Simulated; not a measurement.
# Complex band structure of ZnGa₂S₄

ZnGa₂S₄, tetragonal, space group I4̄2m (No. 121), with a = 5.195 Å and c = 10.772 Å. The states were computed for this cell by PBE. Shown are waves along the normal of the (110) plane, without any component across it: on the right those that travel, on the left how fast the others decay. Energies count from the highest filled level.

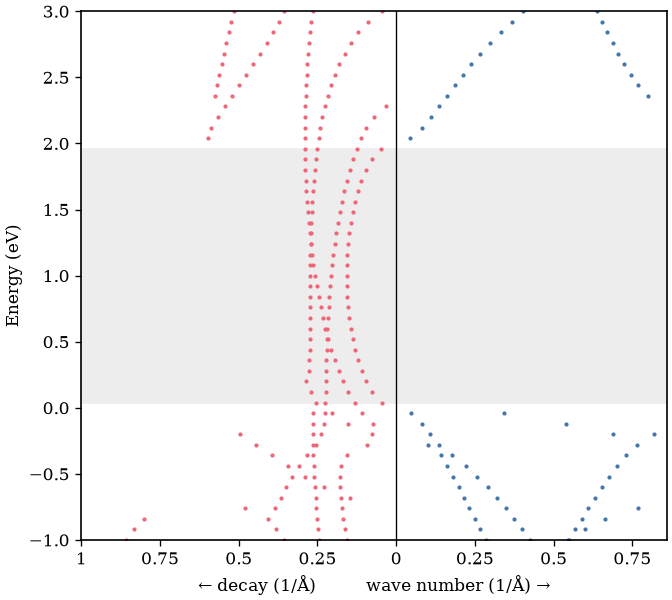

In the shaded range no wave travels along this direction; there every state dies off. The slowest one falls off by a factor e over 6.4 Å where it decays the fastest, 1.0 eV above the lower edge of that range. The chance to tunnel goes with the square of the amplitude: a layer 2.0 nm thick passes of the order of exp(−2 × 0.16 × 20) = 0.002 of the waves at that energy. PBE makes the gap too small as a rule, and with it the decay. The structure is taken as given: this run doesn't tell whether it is the form that the compound takes at room conditions.

The run (SCF and transmission, PBE, ZnGa2S4, 7 atoms, k-mesh 6×6×6, cutoff 420 eV) took 3.4 min on 2 threads of Arm Neoverse N1, shared host.
